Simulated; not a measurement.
# CdBr₂: a spread of methods and bases

Aim: run CdBr₂ under a spread of inputs, and see what each costs and gives.

Computed with an electronic-structure code, Gaussian basis. Level: the settings change from run to run.

### 1 The geometry

An earlier PBE0-D4 in a triple-zeta def2 set relaxation fixed the geometry. Cd takes a core potential in def2 sets; no spin-orbit term is included.

SMILES `[Br][Cd][Br]`, 3 atoms, charge 0, spin multiplicity 1.

Atoms are counted from 1 here; the program's logs count them from 0.

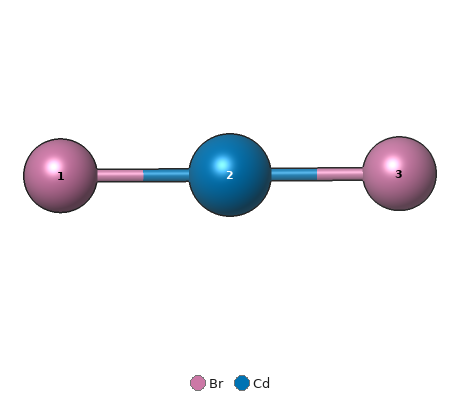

The geometry (bromine pink, cadmium blue); atoms are numbered from 1 in the order of the file.

As a file:

```csv
atom,x (Å),y (Å),z (Å)
Br1,0.30406,2.32341,0.41157
Cd2,-0.00613,-0.02104,-0.00573
Br3,-0.30883,-2.36717,-0.41913
```

### 2 wPBEh/ANO-RCC-VTZP

This run has finite nuclei.

Contents of in.yaml:

```yaml
crystal:
  periodic: [false, false, false]
  atoms:
    - {symbol: Br, position_ang: [0.304058, 2.323410, 0.411566]}
    - {symbol: Cd, position_ang: [-0.006131, -0.021041, -0.005731]}
    - {symbol: Br, position_ang: [-0.308827, -2.367169, -0.419135]}
basis:
  gaussian: {orbitals: ANO-RCC-VTZP, nuclear_model: gaussian}
hamiltonian: {xc: {name: wPBEh}}
output: {forces: true}
```

Run with:

```sh
dft run in.yaml --threads 4 --pin off --events-out ev --progress --plain --max-ram 10444MiB
```

Standard output:

```text
Functional definition: wPBEh
  name "wPBEh"
  cite "Heyd, Scuseria & Ernzerhof, J. Chem. Phys. 118, 8207 (2003) doi:10.1063/1.1564060"
  cite "Krukau, Vydrov, Izmaylov & Scuseria, J. Chem. Phys. 125, 224106 (2006) doi:10.1063/1.2404663"
  cite "Heyd & Scuseria, J. Chem. Phys. 120, 7274 (2004) doi:10.1063/1.1668634"
  cite "Ernzerhof & Perdew, J. Chem. Phys. 109, 3313 (1998) doi:10.1063/1.476928"
  cite "Perdew, Burke & Ernzerhof, Phys. Rev. Lett. 77, 3865 (1996) doi:10.1103/PhysRevLett.77.3865"
  parent pbe
  parameter a = 0.25
  parameter omega = 0.11/bohr
  exchange = wpbe_x - a*pbe_x_sr(omega) + a*exact_x_sr(omega)
  correlation = pbe_c
1201 factors; integrals over basis functions are off by at most 1.2e-3 eV
61 factors; integrals over basis functions are off by at most 3.0e-5 eV
mean field evaluation 1: about -294029.4619 eV, gradient 2.3e1 eV
mean field evaluation 2: about -294027.0273 eV, gradient 4.3e1 eV
mean field evaluation 4: about -294030.9869 eV, gradient 7.9e-1 eV
mean field evaluation 8: about -294031.0110 eV, gradient 9.1e-2 eV
mean field evaluation 16: about -294031.0110 eV, gradient 4.5e-5 eV
mean field -294031.01100817 eV, -10805.4403531727 hartree, gradient 3.0e-5 eV, S^2 0.000000; 0 other end points of the search recorded, 0 dependent functions left out
the calculation of the forces begins
reference -294031.01105725 eV, -10805.4403549766 hartree; 59, 59 occupied and 95, 95 virtual orbitals, 1201 factors
Total energy: -294031.01105725 eV, -10805.4403549766 hartree
Relativity: scalar
Atom 0 at     0.304058     2.323410     0.411566 Å, force    -0.007634    -0.043425    -0.008756 eV/Å
Atom 1 at    -0.006131    -0.021041    -0.005731 Å, force     0.003809    -0.000848     0.001980 eV/Å
Atom 2 at    -0.308827    -2.367169    -0.419135 Å, force     0.003825     0.044273     0.006776 eV/Å
Dipole moment:    -0.002257     0.000503    -0.001173 e Å
```

It took 11 s on 4 threads of Arm Neoverse V2, shared host; peak memory 0.53 GiB.

Largest force 0.045 eV/Å, dipole 0.01 D.

### 3 CAM-B3LYP/def2-SVPD

Options: a grid of angular degree 23, D4 dispersion, the search for lower states set to off.

Edit in.yaml of step 2 so:

```diff
@@ -7,4 +7,5 @@
 basis:
-  gaussian: {orbitals: ANO-RCC-VTZP, nuclear_model: gaussian}
-hamiltonian: {xc: {name: wPBEh}}
+  gaussian: {orbitals: def2-SVPD, final_grid: {core_spheres: 8, valence_spheres: 7, degree: 23}}
+hamiltonian: {xc: {name: CAM-B3LYP}, dispersion: d4}
+scf: {lower_state_search: off}
 output: {forces: true}
```

Launched as before.

Standard output:

```text
Functional definition: CAM-B3LYP
  name "CAM-B3LYP"
  cite "Yanai, Tew & Handy, Chem. Phys. Lett. 393, 51 (2004) doi:10.1016/j.cplett.2004.06.011"
  cite "Iikura, Tsuneda, Yanai & Hirao, J. Chem. Phys. 115, 3540 (2001) doi:10.1063/1.1383587"
  cite "Becke, Phys. Rev. A 38, 3098 (1988) doi:10.1103/PhysRevA.38.3098"
  cite "Lee, Yang & Parr, Phys. Rev. B 37, 785 (1988) doi:10.1103/PhysRevB.37.785"
  cite "Vosko, Wilk & Nusair, Can. J. Phys. 58, 1200 (1980) doi:10.1139/p80-159"
  parameter alpha = 0.19
  parameter beta = 0.46
  parameter omega = 0.33/bohr
  parameter ac = 0.81
  # Exact exchange under (alpha + beta erf(omega r))/r, Becke's under what is left of 1/r.
  exchange = (1 - alpha - beta)*b88_x + beta*b88_x_sr(omega) + alpha*exact_x + beta*exact_x_lr(omega)
  correlation = (1 - ac)*vwn5_c + ac*lyp_c
these checks for a lower state are left out or cut short: stability, starts, cluster_reference, orbital_swaps, neighbouring_geometries, increment
1120 factors; integrals over basis functions are off by at most 4.2e-4 eV
291 factors; integrals over basis functions are off by at most 3.1e-5 eV
mean field evaluation 1: about -144647.2896 eV, gradient 2.2e1 eV
mean field evaluation 2: about -144647.4265 eV, gradient 2.4e1 eV
mean field evaluation 4: about -144648.8007 eV, gradient 3.4e-1 eV
mean field evaluation 8: about -144648.8896 eV, gradient 4.5e-2 eV
mean field evaluation 16: about -144648.8896 eV, gradient 4.1e-6 eV
mean field -144648.88957560 eV, -5315.7486453646 hartree, gradient 3.0e-6 eV, S^2 0.000000; 0 other end points of the search recorded, 0 dependent functions left out
the calculation of the forces begins
reference -144648.88968158 eV, -5315.7486492590 hartree; 45, 45 occupied and 71, 71 virtual orbitals, 1120 factors
Total energy: -144648.96869491 eV, -5315.7515529456 hartree
Atom 0 at     0.304058     2.323410     0.411566 Å, force     0.011121     0.099957     0.016648 eV/Å
Atom 1 at    -0.006131    -0.021041    -0.005731 Å, force     0.003770    -0.000840     0.001959 eV/Å
Atom 2 at    -0.308827    -2.367169    -0.419135 Å, force    -0.014891    -0.099117    -0.018608 eV/Å
Dipole moment:    -0.002367     0.000527    -0.001230 e Å
Checks for a lower state left out: stability, starts, cluster_reference, orbital_swaps, neighbouring_geometries, increment
```

It took 1.1 s on 4 threads of Arm Neoverse V2, shared host; peak memory 0.26 GiB.

Largest force 0.102 eV/Å, dipole 0.01 D.

### 4 CAM-B3LYP/x2c-TZVPPall

This run has D4 dispersion.

Edit in.yaml of step 3 so:

```diff
@@ -7,5 +7,4 @@
 basis:
-  gaussian: {orbitals: def2-SVPD, final_grid: {core_spheres: 8, valence_spheres: 7, degree: 23}}
+  gaussian: {orbitals: x2c-TZVPPall}
 hamiltonian: {xc: {name: CAM-B3LYP}, dispersion: d4}
-scf: {lower_state_search: off}
 output: {forces: true}
```

The command is unchanged.

Standard output:

```text
Functional definition: CAM-B3LYP
  name "CAM-B3LYP"
  cite "Yanai, Tew & Handy, Chem. Phys. Lett. 393, 51 (2004) doi:10.1016/j.cplett.2004.06.011"
  cite "Iikura, Tsuneda, Yanai & Hirao, J. Chem. Phys. 115, 3540 (2001) doi:10.1063/1.1383587"
  cite "Becke, Phys. Rev. A 38, 3098 (1988) doi:10.1103/PhysRevA.38.3098"
  cite "Lee, Yang & Parr, Phys. Rev. B 37, 785 (1988) doi:10.1103/PhysRevB.37.785"
  cite "Vosko, Wilk & Nusair, Can. J. Phys. 58, 1200 (1980) doi:10.1139/p80-159"
  parameter alpha = 0.19
  parameter beta = 0.46
  parameter omega = 0.33/bohr
  parameter ac = 0.81
  # Exact exchange under (alpha + beta erf(omega r))/r, Becke's under what is left of 1/r.
  exchange = (1 - alpha - beta)*b88_x + beta*b88_x_sr(omega) + alpha*exact_x + beta*exact_x_lr(omega)
  correlation = (1 - ac)*vwn5_c + ac*lyp_c
1202 factors; integrals over basis functions are off by at most 1.2e-3 eV
191 factors; integrals over basis functions are off by at most 3.8e-5 eV
mean field evaluation 1: about -294080.5825 eV, gradient 2.3e1 eV
mean field evaluation 2: about -294080.5646 eV, gradient 3.0e1 eV
mean field evaluation 4: about -294081.9556 eV, gradient 5.7e-1 eV
mean field evaluation 8: about -294082.0012 eV, gradient 5.6e-2 eV
mean field evaluation 16: about -294082.0012 eV, gradient 1.6e-5 eV
mean field -294082.00119311 eV, -10807.3142079068 hartree, gradient 8.7e-6 eV, S^2 0.000000; 0 other end points of the search recorded, 0 dependent functions left out
the calculation of the forces begins
reference -294082.00129985 eV, -10807.3142118296 hartree; 59, 59 occupied and 116, 116 virtual orbitals, 1202 factors
Total energy: -294082.08031319 eV, -10807.3171155162 hartree
Relativity: scalar
Atom 0 at     0.304058     2.323410     0.411566 Å, force    -0.010816    -0.066576    -0.012941 eV/Å
Atom 1 at    -0.006131    -0.021041    -0.005731 Å, force     0.004114    -0.000916     0.002138 eV/Å
Atom 2 at    -0.308827    -2.367169    -0.419135 Å, force     0.006702     0.067492     0.010803 eV/Å
Dipole moment:    -0.002251     0.000501    -0.001170 e Å
```

Run time: 4 s. Hardware: 4 threads of Arm Neoverse V2, shared host; peak memory 0.59 GiB.

Largest force 0.069 eV/Å, dipole 0.01 D.

### 5 wB97X/def2-TZVPP

This run has finite nuclei, the search for lower states set to full.

Edit in.yaml of step 4 so:

```diff
@@ -7,4 +7,5 @@
 basis:
-  gaussian: {orbitals: x2c-TZVPPall}
-hamiltonian: {xc: {name: CAM-B3LYP}, dispersion: d4}
+  gaussian: {orbitals: def2-TZVPP, nuclear_model: gaussian}
+hamiltonian: {xc: {name: wB97X}}
+scf: {lower_state_search: full}
 output: {forces: true}
```

Launched as before.

Standard output:

```text
Functional definition: wB97X
  name "wB97X"
  cite "Chai & Head-Gordon, J. Chem. Phys. 128, 084106 (2008) doi:10.1063/1.2834918"
  cite "Becke, J. Chem. Phys. 107, 8554 (1997) doi:10.1063/1.475007"
  parameter omega = 0.3/bohr
  parameter cx = 0.157706
  parameter cx1 = 0.726479
  parameter cx2 = 1.04760
  parameter cx3 = -5.70635
  parameter cx4 = 13.2794
  parameter css1 = -4.33879
  parameter css2 = 18.2308
  parameter css3 = -31.7430
  parameter css4 = 17.2901
  parameter cos1 = 2.37031
  parameter cos2 = -11.3995
  parameter cos3 = 6.58405
  parameter cos4 = -3.78132
  # The coefficients of nought are those of the uniform gas.
  exchange = spin_sum(e_x_unif_sr(omega)*poly(b97_u_x, 1 - cx, cx1, cx2, cx3, cx4)) + cx*exact_x_sr(omega)
      + exact_x_lr(omega)
  correlation = spin_sum(e_c_pw_same_spin*poly(b97_u_same, 1, css1, css2, css3, css4))
      + integral(e_c_pw_opposite_spin*poly(b97_u_opposite, 1, cos1, cos2, cos3, cos4))
1203 factors; their error is unknown
157 factors; integrals over basis functions are off by at most 1.0e-4 eV
mean field evaluation 1: about -144660.4714 eV, gradient 2.2e1 eV
mean field evaluation 2: about -144661.1094 eV, gradient 2.1e1 eV
mean field evaluation 4: about -144661.8808 eV, gradient 5.1e-1 eV
mean field evaluation 8: about -144662.4749 eV, gradient 3.9e-1 eV
mean field evaluation 16: about -144662.4750 eV, gradient 5.7e-5 eV
mean field evaluation 32: about -144662.4750 eV, gradient 1.5e-3 eV
mean field -144662.47503066 eV, -5316.2479016292 hartree, gradient 5.4e-5 eV, S^2 0.000000; 2 other end points of the search recorded, 0 dependent functions left out
the calculation of the forces begins
reference -144662.47500267 eV, -5316.2479006009 hartree; 45, 45 occupied and 107, 107 virtual orbitals, 1203 factors
Total energy: -144662.47500267 eV, -5316.2479006009 hartree
Atom 0 at     0.304058     2.323410     0.411566 Å, force    -0.014897    -0.097730    -0.018464 eV/Å
Atom 1 at    -0.006131    -0.021041    -0.005731 Å, force     0.004134    -0.000921     0.002148 eV/Å
Atom 2 at    -0.308827    -2.367169    -0.419135 Å, force     0.010763     0.098651     0.016315 eV/Å
Dipole moment:    -0.002435     0.000542    -0.001266 e Å
```

It took 7 s on 4 threads of Arm Neoverse V2, shared host; peak memory 0.51 GiB.

Largest force 0.101 eV/Å, dipole 0.01 D.

### 6 CCSD/x2c-TZVPPall

This run has relativity set to scalar, correlated electrons set to outside_noble_gas.

Contents of in.yaml:

```yaml
crystal:
  periodic: [false, false, false]
  atoms:
    - {symbol: Br, position_ang: [0.304058, 2.323410, 0.411566]}
    - {symbol: Cd, position_ang: [-0.006131, -0.021041, -0.005731]}
    - {symbol: Br, position_ang: [-0.308827, -2.367169, -0.419135]}
basis:
  gaussian: {orbitals: x2c-TZVPPall}
hamiltonian: {xc: {name: HF}, pseudopotentials: {relativity: scalar}}
correlation: {method: ccsd, electrons: outside_noble_gas}
```

Launched as before.

Standard output:

```text
Functional definition: HF
  name "HF"
  cite "Fock, Z. Phys. 61, 126 (1930) doi:10.1007/BF01340294"
  parent pbe
  exchange = exact_x
  correlation = 0
1202 factors; integrals over basis functions are off by at most 1.2e-3 eV
mean field evaluation 1: about -293893.4785 eV, gradient 1.9e1 eV
mean field evaluation 2: about -293893.6197 eV, gradient 1.9e1 eV
mean field evaluation 4: about -293894.7565 eV, gradient 2.0e0 eV
mean field evaluation 8: about -293894.7734 eV, gradient 2.4e-1 eV
mean field evaluation 16: about -293893.4768 eV, gradient 1.9e1 eV
mean field -293894.77366618 eV, -10800.4337231998 hartree, gradient 3.2e-6 eV, S^2 0.000000; 0 other end points of the search recorded, 0 dependent functions left out
46 core orbitals not correlated: weight in the atoms' cores, before any rotation towards them, 1.000 or more for the frozen orbitals, at most 0.000 for the correlated occupied ones
reference -293894.77366618 eV, -10800.4337231998 hartree; 13, 13 occupied and 116, 116 virtual orbitals, 1202 factors
second order -20.42998455 eV of doubles, -0.00000000 eV of singles
cycle   1  -19.87917967 eV  change    5.5e-1 eV  update   9.3e-2
cycle   2  -20.26368444 eV  change   -3.8e-1 eV  update   2.4e-2
cycle   3  -20.33562588 eV  change   -7.2e-2 eV  update   1.7e-2
cycle   4  -20.30740631 eV  change    2.8e-2 eV  update   5.2e-3
cycle   5  -20.30671696 eV  change    6.9e-4 eV  update   1.8e-3
cycle   6  -20.30793802 eV  change   -1.2e-3 eV  update   4.5e-4
cycle   7  -20.30762785 eV  change    3.1e-4 eV  update   1.5e-4
cycle   8  -20.30767538 eV  change   -4.8e-5 eV  update   5.0e-5
cycle   9  -20.30770792 eV  change   -3.3e-5 eV  update   1.7e-5
cycle  10  -20.30769471 eV  change    1.3e-5 eV  update   4.1e-6
Total energy: -293915.08136089 eV, -10801.1800172153 hartree
Relativity: scalar
```

Wall time 3.9 s (4 threads of Arm Neoverse V2, shared host); peak memory 0.63 GiB.

T1 0.014.

[end of part 1 of 2]
